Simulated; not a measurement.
**B2Cl (sextet): inputs that go wrong**

3 inputs are run for B2Cl (sextet) as typed; the log has to tell whether the result can be used and what must change.

Method: the settings change from run to run; program: unnamed code, Gaussian basis.

32 further runs of the same task are left out: 7 for a known fault of the program, 14 that didn't finish, 11 set aside as unsound or not needed.

## (1) The geometry

The geometry is a PBE0/def2-TZVP stationary point (not a proven minimum) of the parent state, kept for this charge and spin.

3 atoms, charge 0, spin multiplicity 6.

Atoms are counted from 1 here; the program's logs count them from 0.

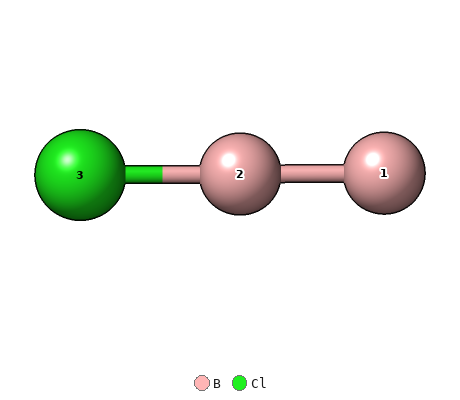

The geometry (boron pink, chlorine green); atoms are numbered from 1 in the order of the file.

Geometry (Å):

```xyz
3
B2Cl
B     0.0000    0.0000   -1.5720
B     0.0000    0.0000   -0.0556
Cl    0.0000    0.0000    1.6276
```

## (2) Input 1

in.yaml reads:

```yaml
crystal:
  periodic: [false, false, false]
  atoms:
    - {symbol: B, position_ang: [0.000000, 0.000000, -1.572000]}
    - {symbol: B, position_ang: [0.000000, 0.000000, -0.055600]}
    - {symbol: Cl, position_ang: [0.000000, 0.000000, 1.627600]}
basis:
  gaussian: {orbitals: "6-31G*"}
magnetization: {spin_polarized: true, initial_magnetization: 6}
correlation: {method: mp2, electrons: outside_noble_gas}
output: {forces: true}
```

On the command line:

```bash
$ dft run in.yaml --threads 1 --pin off --events-out ev --progress --plain --max-ram 2393MiB
```

The log of the run:

```text
Error: a molecule whose nuclei and cores have a total charge of 27 cannot have a net charge of 0 together with 6 unpaired electrons
```

Run time: 0.07 s. Hardware: 1 thread of AMD EPYC, shared host.

What is wrong: The run was refused. The number of unpaired electrons doesn't fit the electron count. Fix: make charge and initial_magnetization agree.

## (3) Input 2

in.yaml reads:

```yaml
crystal:
  periodic: [false, false, false]
  atoms:
    - {symbol: B, position_ang: [0.000000, 0.000000, -1.572000]}
    - {symbol: B, position_ang: [0.000000, 0.000000, -0.055600]}
    - {symbol: Cl, position_ang: [0.000000, 0.000000, 1.627600]}
basis:
  gaussian: {orbitals: cc-pVDZ, fitting: {mean_field: def2-universal-jkfit}}
magnetization: {spin_polarized: false, initial_magnetization: 5}
correlation: {method: ccsd_t, frozen_orbitals: {B: 0}}
scf: {lower_state_search: off}
```

The command is unchanged.

The log of the run:

```text
Functional definition: HF
  name "HF"
  cite "Fock, Z. Phys. 61, 126 (1930) doi:10.1007/BF01340294"
  parent pbe
  exchange = exact_x
  correlation = 0
these checks for a lower state are left out or cut short: stability, starts, cluster_reference, orbital_swaps, neighbouring_geometries, increment
Error: "frozen_orbitals" has no count for Cl
```

Run time: 0.12 s. Hardware: 1 thread of AMD EPYC, shared host.

Diagnosis: The run was refused. The frozen-orbital counts are incomplete or too large. To mend it, leave frozen_orbitals out, or give each element a count that its core has.

## (4) Input 3

in.yaml reads:

```yaml
crystal:
  periodic: [false, false, false]
  atoms:
    - {symbol: B, position_ang: [0.000000, 0.000000, -1.572000]}
    - {symbol: B, position_ang: [0.000000, 0.000000, -0.055600]}
    - {symbol: Cl, position_ang: [0.000000, 0.000000, 1.627600]}
basis:
  gaussian: {orbitals: 6-31G}
magnetization: {spin_polarized: false, initial_magnetization: 5}
correlation: {method: sc_nevpt2, electrons: outside_noble_gas, active_space: {window: {electrons: 7, orbitals: 7}, states: [{multiplicity: 6, irrep: T2g, weights: [1]}]}}
```

Launched as before.

The log of the run:

```text
Functional definition: HF
  name "HF"
  cite "Fock, Z. Phys. 61, 126 (1930) doi:10.1007/BF01340294"
  parent pbe
  exchange = exact_x
  correlation = 0
639 factors; integrals over basis functions are off by at most 1.3e-7 eV
mean field evaluation 1: about -13830.0889 eV, gradient 2.0e1 eV
mean field evaluation 2: about -13830.3256 eV, gradient 2.1e1 eV
mean field evaluation 4: about -13833.2388 eV, gradient 1.8e0 eV
mean field evaluation 8: about -13833.2935 eV, gradient 1.4e-1 eV
mean field evaluation 16: about -13833.2940 eV, gradient 3.0e-6 eV
mean field evaluation 32: about -13833.4206 eV, gradient 2.4e-6 eV
mean field evaluation 64: about -13833.6379 eV, gradient 3.4e-1 eV
mean field evaluation 96: about -13833.3862 eV, gradient 1.5e-1 eV
mean field evaluation 128: about -13833.1817 eV, gradient 2.6e0 eV
mean field evaluation 160: about -13833.2940 eV, gradient 1.7e-6 eV
mean field evaluation 192: about -13833.4160 eV, gradient 1.6e-1 eV
mean field evaluation 224: about -13832.5460 eV, gradient 3.5e-6 eV
mean field evaluation 256: about -13833.1238 eV, gradient 1.0e0 eV
mean field -13833.63950817 eV, -508.3768751477 hartree, gradient 2.8e-6 eV, S^2 8.750000; 12 other end points of the search recorded, 0 dependent functions left out
reference -13833.63950817 eV, -508.3768751477 hartree; 16, 11 occupied and 15, 20 virtual orbitals, 639 factors
Error: the irrep T2g is not accepted for these orbitals, which take A1, B1, B2, A2, or 1 to 4
```

It took 7 s on 1 thread of AMD EPYC, shared host.

**Diagnosis.** The run stopped with an error. The symmetry label isn't in the molecule's group. Fix: name an irrep that the log lists.

## (5) How the runs ended

```tsv
input	level	ended	cause	time
1	MP2 on UHF/6-31G*	refused	the number of unpaired electrons doesn't fit the electron count	0.07 s
2	CCSD(T) on ROHF/cc-pVDZ	refused	the frozen-orbital counts are incomplete or too large	0.12 s
3	NEVPT2(7,7)/6-31G	stopped by an error	the symmetry label isn't in the molecule's group	7 s
```

2 refused, 1 stopped by an error.
